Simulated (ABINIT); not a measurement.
# NaF: electron bands

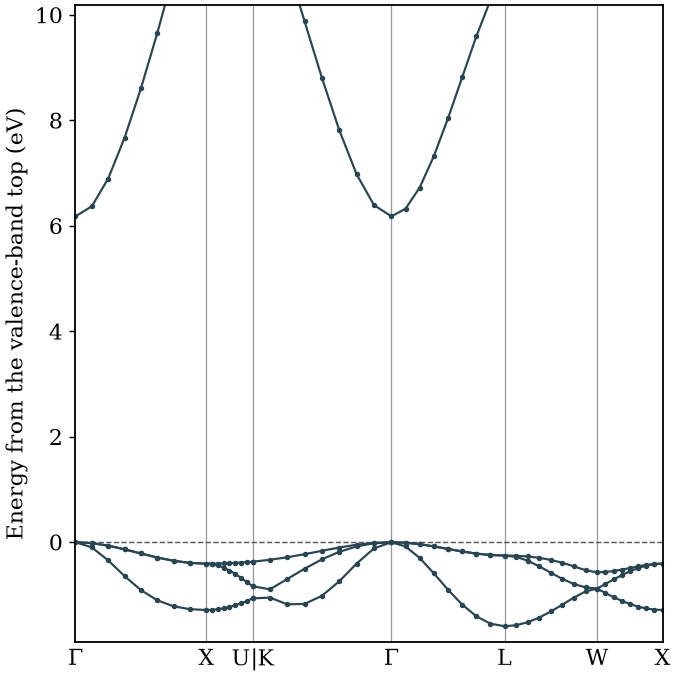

Villiaumite (NaF) in the cubic space group Fm3̄m; a = 4.640 Å. These bands were taken from a PBEsol calculation by ABINIT (a plane-wave cutoff of 1034 eV). Dots are the computed points. Zero is the top of the valence band.

Both band edges lie at Γ on this path. The smallest gap on the path, 6.18 eV, is a vertical one to within 0.01 eV. The uppermost set of filled bands, three in number, spans 1.6 eV on these lines. Gaps from PBEsol tend to fall short of measured ones, often by a third or more.

```
point  highest filled (eV)  lowest empty (eV)  difference (eV)
    Γ                 0.00               6.18             6.18
    X                −0.41              12.96            13.37
    U                −0.37              12.67            13.04
    K                −0.37              12.67            13.04
    L                −0.25              10.62            10.87
    W                −0.57              13.04            13.61
```

Some of these levels lie outside the frame of the plot.

Measured cost of this study's runs, whether or not they are used above (ABINIT, PBEsol, NaF, 2 atoms, cutoff 38 Ha), all on 4 MPI ranks of Arm Neoverse V1, shared host:

| run | k-mesh | wall time |
| --- | --- | --- |
| SCF | 8×8×8 | 8.2 s |
| bands | – | 5.7 s |

Each time is that of one step. Some steps read the files of earlier runs, which need not all be listed here.
